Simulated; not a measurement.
# CuF2: parallel and opposed starts, part 2 of 2

Aim: find out whether CuF2 carries moments, and which collinear order costs least.

Plane-wave spin-polarised DFT; first run at LDA with U = 6 eV on Cu d; each input names its own settings.

So far, largest site moment (μB): step 2 (start 1: ferro ++) 0.770; step 3 (start 2: antiferro q=(1/2,0,1/2) +−+−) 0.755.

**4. Order 3, typed as antiferro +−**

Level of this step: LDA with U = 6 eV on Cu d; plane-wave spin-polarised DFT, collinear, default PAW files, self-consistent single point.

The density is converged from the given moments; the state reached depends on that start.

To compare like with like, the orbital state of the lowest run so far is carried over.

Contents of input.yaml:

```yaml
crystal:
  lattice:
    - [3.32, 0.0, 0.0]
    - [0.0, 4.54, 0.0]
    - [-2.7868682953, 0.0, 4.5589330534]
  atoms:
    - { symbol: Cu, position: [0.0, 0.0, 0.0], spin: 1.0 }
    - { symbol: Cu, position: [0.0, 0.5, 0.5], spin: -1.0 }
    - { symbol: F, position: [0.256, 0.3, 0.3] }
    - { symbol: F, position: [0.744, 0.8, 0.2] }
    - { symbol: F, position: [0.744, 0.7, 0.7] }
    - { symbol: F, position: [0.256, 0.2, 0.8] }
magnetization:
  spin_polarized: true
kpoints:
  mp_grid: { grid: [10, 6, 6] }
hamiltonian:
  xc: lda
  hubbard:
    occupation_matrices:
      a0_more:
        matrix:
          - [0.9964, 0.0001, 0.0012, 0.0005, 0.0005]
          - [0.0001, 0.9938, 0.0001, -0.001, -0.0029]
          - [0.0012, 0.0001, 0.9936, -0.002, 0.0009]
          - [0.0005, -0.001, -0.002, 0.9959, -0.0001]
          - [0.0005, -0.0029, 0.0009, -0.0001, 0.9939]
      a0_less:
        matrix:
          - [0.96, 0.0589, 0.121, 0.064, 0.0628]
          - [0.0589, 0.9008, -0.1902, -0.1018, -0.102]
          - [0.121, -0.1902, 0.6062, -0.2074, -0.2008]
          - [0.064, -0.1018, -0.2074, 0.8876, -0.107]
          - [0.0628, -0.102, -0.2008, -0.107, 0.8893]
      a1_more:
        matrix:
          - [0.9964, 0.0001, -0.0012, 0.0005, -0.0005]
          - [0.0001, 0.9938, -0.0001, -0.001, 0.0029]
          - [-0.0012, -0.0001, 0.9936, 0.002, 0.0009]
          - [0.0005, -0.001, 0.002, 0.9959, 0.0001]
          - [-0.0005, 0.0029, 0.0009, 0.0001, 0.9939]
      a1_less:
        matrix:
          - [0.96, 0.0589, -0.121, 0.064, -0.0628]
          - [0.0589, 0.9008, 0.1902, -0.1018, 0.102]
          - [-0.121, 0.1902, 0.6062, 0.2074, -0.2008]
          - [0.064, -0.1018, 0.2074, 0.8876, 0.107]
          - [-0.0628, 0.102, -0.2008, 0.107, 0.8893]
    sites:
      - { site: 0, l: d, u_eff: 6.0, starting_ns: [{ spin: up, occupation_matrix: a0_more }, { spin: down, occupation_matrix: a0_less }] }
      - { site: 1, l: d, u_eff: 6.0, starting_ns: [{ spin: up, occupation_matrix: a1_less }, { spin: down, occupation_matrix: a1_more }] }
    projectors: ortho-atomic
scf:
  occupations: { method: fermi_dirac, width: 0.05 }
  lower_state_search: "off"
checkpoint:
  write: ground.run
  compress: false
  write_wavefunctions: false
  write_every: 100000
```

Started as:

```
dft run input.yaml --threads 4 --pin off --max-ram 8192MiB --backend cpu --events-out ev --progress --plain --runs-dir out
```

Numbers of over 12 decimals in the logs are rounded to 6 here.

Output:

```text
[...]
Crystal: 6 atoms, lattice volume = 68.716 Å³
Basis set: ecut = 420 eV, 1353 PW (Γ)
Bands: 41, of which v1, the nominal top of the filled ones, is band 33 counted from 1 (32 counted from 0)
Symmetry: 2 space group operations
[...]
k-points: 184 of 360
[...]
Starting moments: Σ|m| = 2 μB on 2 of 6 sites
[...]
Free energy (F): -16282.221679 eV
[...]
Internal energy: -16282.221679 eV  (E = F + TS)
E sigma→0 (E₀):  -16282.221679 eV
Fermi energy:    5.392529 eV
[...]
--- Specified on-site occupations, and those of the state reported ---
  electrons in the specified blocks: 18.4350 specified, 18.4414 found
[...]
Occupation matrices written to <dir>
[key lines of the parts left out:]
SCF converged after 16 iterations
Magnetization: 0.0000 μB (33.0000 up, 33.0000 down)
```

Run time: 34 s. Hardware: 4 threads of Intel Xeon Platinum 8375C at 2.90GHz (Ice Lake), shared host; peak memory 1.1 GiB; 2 min of CPU time.

Site moment by atom:

| atom | site moment (μB) |
| --- | --- |
| Cu1 | 0.745 |
| Cu2 | -0.745 |
| F3 | 0.001 |
| F4 | -0.001 |
| F5 | 0.001 |
| F6 | -0.001 |

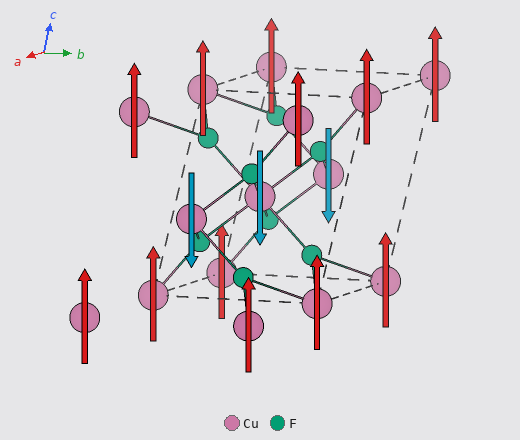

Site moment as arrows, the longest 0.745 μB. Up and down stand for the sign. Arrows give size and sign along the axis of quantisation, drawn up and down the page. The two directions have two colours. Bonds to atoms that aren't drawn are left out. 2×1×1 cells are drawn. Some periodic images of atoms are drawn too.

The run ends antiferromagnetic, with moments up to 0.745 μB, 8.99 meV an atom below the first run in free energy.

**5. Order 4, typed as antiferro q=(0,1/2,0) +−+−**

The density is converged from the given moments; the state reached depends on that start.

To compare like with like, the orbital state of the lowest run so far is carried over.

The cell is doubled to 12 atoms to hold this order.

Contents of input.yaml:

```yaml
crystal:
  lattice:
    - [3.32, 0.0, 0.0]
    - [0.0, 9.08, 0.0]
    - [-2.7868682953, 0.0, 4.5589330534]
  atoms:
    - { symbol: Cu, position: [0.0, 0.0, 0.0], spin: 1.0 }
    - { symbol: Cu, position: [0.0, 0.5, 0.0], spin: -1.0 }
    - { symbol: Cu, position: [0.0, 0.25, 0.5], spin: 1.0 }
    - { symbol: Cu, position: [0.0, 0.75, 0.5], spin: -1.0 }
    - { symbol: F, position: [0.256, 0.15, 0.3] }
    - { symbol: F, position: [0.256, 0.65, 0.3] }
    - { symbol: F, position: [0.744, 0.4, 0.2] }
    - { symbol: F, position: [0.744, 0.9, 0.2] }
    - { symbol: F, position: [0.744, 0.35, 0.7] }
    - { symbol: F, position: [0.744, 0.85, 0.7] }
    - { symbol: F, position: [0.256, 0.1, 0.8] }
    - { symbol: F, position: [0.256, 0.6, 0.8] }
magnetization:
  spin_polarized: true
kpoints:
  mp_grid: { grid: [10, 3, 6] }
hamiltonian:
  xc: lda
  hubbard:
    occupation_matrices:
      a0_more:
        matrix:
          - [0.9961, 0.0003, 0.0015, 0.0009, 0.0006]
          - [0.0003, 0.9934, -0.0005, -0.0013, -0.0029]
          - [0.0015, -0.0005, 0.9931, -0.0024, 0.0009]
          - [0.0009, -0.0013, -0.0024, 0.9952, -0.0003]
          - [0.0006, -0.0029, 0.0009, -0.0003, 0.9938]
      a0_less:
        matrix:
          - [0.959, 0.0604, 0.1218, 0.0657, 0.0622]
          - [0.0604, 0.8985, -0.1911, -0.1045, -0.1009]
          - [0.1218, -0.1911, 0.6119, -0.209, -0.1946]
          - [0.0657, -0.1045, -0.209, 0.8846, -0.106]
          - [0.0622, -0.1009, -0.1946, -0.106, 0.8948]
      a1_more:
        matrix:
          - [0.9961, 0.0003, -0.0015, 0.0009, -0.0006]
          - [0.0003, 0.9934, 0.0005, -0.0013, 0.0029]
          - [-0.0015, 0.0005, 0.9931, 0.0024, 0.0009]
          - [0.0009, -0.0013, 0.0024, 0.9952, 0.0003]
          - [-0.0006, 0.0029, 0.0009, 0.0003, 0.9938]
      a1_less:
        matrix:
          - [0.959, 0.0604, -0.1218, 0.0657, -0.0622]
          - [0.0604, 0.8985, 0.1911, -0.1045, 0.1009]
          - [-0.1218, 0.1911, 0.6119, 0.209, -0.1946]
          - [0.0657, -0.1045, 0.209, 0.8846, 0.106]
          - [-0.0622, 0.1009, -0.1946, 0.106, 0.8948]
    sites:
      - { site: 0, l: d, u_eff: 6.0, starting_ns: [{ spin: up, occupation_matrix: a0_more }, { spin: down, occupation_matrix: a0_less }] }
      - { site: 1, l: d, u_eff: 6.0, starting_ns: [{ spin: up, occupation_matrix: a0_less }, { spin: down, occupation_matrix: a0_more }] }
      - { site: 2, l: d, u_eff: 6.0, starting_ns: [{ spin: up, occupation_matrix: a1_more }, { spin: down, occupation_matrix: a1_less }] }
      - { site: 3, l: d, u_eff: 6.0, starting_ns: [{ spin: up, occupation_matrix: a1_less }, { spin: down, occupation_matrix: a1_more }] }
    projectors: ortho-atomic
scf:
  occupations: { method: fermi_dirac, width: 0.05 }
  lower_state_search: "off"
checkpoint:
  write: ground.run
  compress: false
  write_wavefunctions: false
  write_every: 100000
```

Output:

```text
[...]
Crystal: 12 atoms, lattice volume = 137.432 Å³
Basis set: ecut = 420 eV, 2689 PW (Γ)
Bands: 82, of which v1, the nominal top of the filled ones, is band 66 counted from 1 (65 counted from 0)
Symmetry: 2 space group operations
[...]
k-points: 64 of 180 (time reversal used)
[...]
Starting moments: Σ|m| = 4 μB on 4 of 12 sites
[...]
Free energy (F): -32564.400073 eV
[...]
Internal energy: -32564.400073 eV  (E = F + TS)
E sigma→0 (E₀):  -32564.400073 eV
Fermi energy:    5.332609 eV
[...]
--- Specified on-site occupations, and those of the state reported ---
  electrons in the specified blocks: 36.8816 specified, 36.8734 found
[...]
Occupation matrices written to <dir>
[key lines of the parts left out:]
SCF converged after 16 iterations
Magnetization: 0.0000 μB (66.0000 up, 66.0000 down)
```

The job ended after 26 s (4 threads; peak memory 1.2 GiB).

The run ends antiferromagnetic, with moments up to 0.755 μB, 5.39 meV an atom below the first run in free energy.

**6. Order 5, typed as antiferro q=(1/2,0,1/2) +−+−**

An open shell under U can end in several orbital states, so this order is run again from the occupation matrices of the lowest run so far.

input.yaml, the sections that differ from step 5:

```yaml
crystal:
  lattice:
    - [6.64, 0.0, 0.0]
    - [0.0, 4.54, 0.0]
    - [0.5331317047, 0.0, 4.5589330534]
  atoms:
    - { symbol: Cu, position: [0.0, 0.0, 0.0], spin: 1.0 }
    - { symbol: Cu, position: [0.5, 0.0, 0.0], spin: -1.0 }
    - { symbol: Cu, position: [0.75, 0.5, 0.5], spin: 1.0 }
    - { symbol: Cu, position: [0.25, 0.5, 0.5], spin: -1.0 }
    - { symbol: F, position: [0.978, 0.3, 0.3] }
    - { symbol: F, position: [0.478, 0.3, 0.3] }
    - { symbol: F, position: [0.272, 0.8, 0.2] }
    - { symbol: F, position: [0.772, 0.8, 0.2] }
    - { symbol: F, position: [0.022, 0.7, 0.7] }
    - { symbol: F, position: [0.522, 0.7, 0.7] }
    - { symbol: F, position: [0.728, 0.2, 0.8] }
    - { symbol: F, position: [0.228, 0.2, 0.8] }
kpoints:
  mp_grid: { grid: [4, 6, 6] }
# magnetization, hamiltonian, scf, checkpoint: as in step 5
```

Output:

```text
[...]
Crystal: 12 atoms, lattice volume = 137.432 Å³
Basis set: ecut = 420 eV, 2683 PW (Γ)
Bands: 82, of which v1, the nominal top of the filled ones, is band 66 counted from 1 (65 counted from 0)
Symmetry: 2 space group operations
[...]
k-points: 56 of 144 (time reversal used)
[...]
Starting moments: Σ|m| = 4 μB on 4 of 12 sites
[...]
Free energy (F): -32564.394007 eV
[...]
Internal energy: -32564.394007 eV  (E = F + TS)
E sigma→0 (E₀):  -32564.394007 eV
Fermi energy:    5.298738 eV
[...]
--- Specified on-site occupations, and those of the state reported ---
  electrons in the specified blocks: 36.8816 specified, 36.8694 found
[...]
Occupation matrices written to <dir>
[key lines of the parts left out:]
SCF converged after 18 iterations
Magnetization: -0.0000 μB (66.0000 up, 66.0000 down)
```

It took 71 s on 4 threads; peak memory 1.3 GiB.

The run ends antiferromagnetic, with moments up to 0.755 μB, 4.88 meV an atom below the first run in free energy.

It ends on the same state as the earlier run of this order.

**7. Order 6, typed as ferro ++**

The same order again, its shells started from the orbital state of the lowest run.

Contents of input.yaml:

```yaml
crystal:
  lattice:
    - [3.32, 0.0, 0.0]
    - [0.0, 4.54, 0.0]
    - [-2.7868682953, 0.0, 4.5589330534]
  atoms:
    - { symbol: Cu, position: [0.0, 0.0, 0.0], spin: 1.0 }
    - { symbol: Cu, position: [0.0, 0.5, 0.5], spin: 1.0 }
    - { symbol: F, position: [0.256, 0.3, 0.3] }
    - { symbol: F, position: [0.744, 0.8, 0.2] }
    - { symbol: F, position: [0.744, 0.7, 0.7] }
    - { symbol: F, position: [0.256, 0.2, 0.8] }
magnetization:
  spin_polarized: true
kpoints:
  mp_grid: { grid: [10, 6, 6] }
hamiltonian:
  xc: lda
  hubbard:
    occupation_matrices:
      a0_more:
        matrix:
          - [0.9961, 0.0003, 0.0015, 0.0009, 0.0006]
          - [0.0003, 0.9934, -0.0005, -0.0013, -0.0029]
          - [0.0015, -0.0005, 0.9931, -0.0024, 0.0009]
          - [0.0009, -0.0013, -0.0024, 0.9952, -0.0003]
          - [0.0006, -0.0029, 0.0009, -0.0003, 0.9938]
      a0_less:
        matrix:
          - [0.959, 0.0604, 0.1218, 0.0657, 0.0622]
          - [0.0604, 0.8985, -0.1911, -0.1045, -0.1009]
          - [0.1218, -0.1911, 0.6119, -0.209, -0.1946]
          - [0.0657, -0.1045, -0.209, 0.8846, -0.106]
          - [0.0622, -0.1009, -0.1946, -0.106, 0.8948]
      a1_more:
        matrix:
          - [0.9961, 0.0003, -0.0015, 0.0009, -0.0006]
          - [0.0003, 0.9934, 0.0005, -0.0013, 0.0029]
          - [-0.0015, 0.0005, 0.9931, 0.0024, 0.0009]
          - [0.0009, -0.0013, 0.0024, 0.9952, 0.0003]
          - [-0.0006, 0.0029, 0.0009, 0.0003, 0.9938]
      a1_less:
        matrix:
          - [0.959, 0.0604, -0.1218, 0.0657, -0.0622]
          - [0.0604, 0.8985, 0.1911, -0.1045, 0.1009]
          - [-0.1218, 0.1911, 0.6119, 0.209, -0.1946]
          - [0.0657, -0.1045, 0.209, 0.8846, 0.106]
          - [-0.0622, 0.1009, -0.1946, 0.106, 0.8948]
    sites:
      - { site: 0, l: d, u_eff: 6.0, starting_ns: [{ spin: up, occupation_matrix: a0_more }, { spin: down, occupation_matrix: a0_less }] }
      - { site: 1, l: d, u_eff: 6.0, starting_ns: [{ spin: up, occupation_matrix: a1_more }, { spin: down, occupation_matrix: a1_less }] }
    projectors: ortho-atomic
scf:
  occupations: { method: fermi_dirac, width: 0.05 }
  lower_state_search: "off"
checkpoint:
  write: ground.run
  compress: false
  write_wavefunctions: false
  write_every: 100000
```

Output:

```text
[...]
Crystal: 6 atoms, lattice volume = 68.716 Å³
Basis set: ecut = 420 eV, 1353 PW (Γ)
Bands: 41, of which v1, the nominal top of the filled ones, is band 33 counted from 1 (32 counted from 0)
Symmetry: 4 space group operations
[...]
k-points: 128 of 360
[...]
Starting moments: Σ|m| = 2 μB on 2 of 6 sites
[...]
Free energy (F): -16282.167722 eV
[...]
Internal energy: -16282.167722 eV  (E = F + TS)
E sigma→0 (E₀):  -16282.167722 eV
Fermi energy:    5.326372 eV
[...]
--- Specified on-site occupations, and those of the state reported ---
  electrons in the specified blocks: 18.4408 specified, 18.4255 found
[...]
Occupation matrices written to <dir>
[key lines of the parts left out:]
SCF converged after 15 iterations
Magnetization: 2.0000 μB (34.0000 up, 32.0000 down)
```

The job ended after 17 s (4 threads; peak memory 0.83 GiB).

The run ends ferromagnetic, with moments up to 0.770 μB.

It ends on the same state as the earlier run of this order.

**8. The states side by side**

Lowest of the starts tried; no proof of the ground state. Ranking, by row:

| typed order | final state | order kept | energy over the lowest (meV an atom) | energy (meV a magnetic atom) | largest moment (μB) | net moment (μB a cell) | atoms |
| --- | --- | --- | --- | --- | --- | --- | --- |
| antiferro +- | antiferromagnetic | yes | 0 | 0 | 0.745 | 0 | 6 |
| antiferro q=(0,1/2,0) +-+- | antiferromagnetic | yes | 3.607 | 10.82 | 0.755 | 0 | 12 |
| antiferro q=(1/2,0,1/2) +-+- | antiferromagnetic | yes | 4.112 | 12.34 | 0.755 | 0 | 12 |
| ferro ++ | ferromagnetic | yes | 8.993 | 26.98 | 0.77 | 2 | 6 |

**9. Against a Heisenberg model**

Couplings from a run on the lowest state (constrained moments), the nearest shells, then any above a tenth of the largest J:

| pair | distance (Å) | mean J (meV) | range within the shell (meV) |
| --- | --- | --- | --- |
| Cu–Cu | 3.32 | 0.140 | 0 |
| Cu–Cu | 3.51 | -3.20 | 0 |
| Cu–Cu | 3.75 | 0.152 | 0 |
| Cu–Cu | 4.54 | 0.0963 | 0 |
| Cu–Cu | 4.59 | 0.00139 | 0 |
| Cu–Cu | 5.34 | -0.0400 | 0 |
| Cu–Cu | 5.62 | -0.0889 | 0.18 |
| Cu–Cu | 5.71 | 0.0126 | 0 |
| Cu–Cu | 6.46 | -0.201 | 0.40 |

With E = −Σ J e·e over ordered pairs, summed pair by pair out to 11.63 Å, the orders cost (meV a magnetic atom):

| typed order | self-consistent | from the couplings |
| --- | --- | --- |
| antiferro +- | 0.0 | 0.0 |
| antiferro q=(0,1/2,0) +-+- | 10.8 | 10.7 |
| antiferro q=(1/2,0,1/2) +-+- | 12.3 | 12.3 |
| ferro ++ | 27.0 | 24.4 |

**10. What came out**

```yaml
lowest_state_found: antiferromagnetic (typed antiferro +−)
largest_site_moment_in_that_state: 0.745 μB
net_moment_a_cell_in_that_state: 0 μB
next_state: antiferromagnetic, 10.8 meV a magnetic atom higher
```

**Reading.** Of the runs that finished, the antiferromagnetic state from the start «antiferro +−» lies lowest, with moments up to 0.745 μB, 11 meV a magnetic atom below the next, another antiferromagnetic state. The moments on Cu change by no more than 4 % between the orders, so they keep their size. A coupling run on the lowest state with moments reads a negative rotation (-6.2 meV a cell at q = (-0.50, 0.00, 0.00) of its cell, a point of a coarse mesh), so another order, collinear or not, may lie lower; for orders in the ranking the self-consistent energies outweigh this reading. The couplings rank the orders as the self-consistent runs do; the largest miss is 2.63 meV, on an order at 27.0 meV.

To bear in mind: The k meshes of the cells are not all equivalent, which blurs small differences. Only 4 distinct collinear end states were compared; further patterns, canted and longer-period orders are not in the ranking. The cell is a database entry; whether it is the phase that this substance takes at low temperature was not checked, so the results belong to this structure alone. The program's own search for lower states was off in the run that this rests on.

[Logs and program files are shortened in this print: banners, set-up blocks, solver, clock and traceback lines can be left out without a mark of their own.]

[Logs are printed without paths, hosts, clocks, repeated set-up lines and the standing remarks that a program may print on its own settings, such as how far it seeks lower states.]

[Hosts, paths, dates, database ids (printed as entryN), source tags and the programs' standing remarks are cut or masked in the printed files.]

[Where a cell is said to come from a database of computed structures, the database is the Materials Project.]
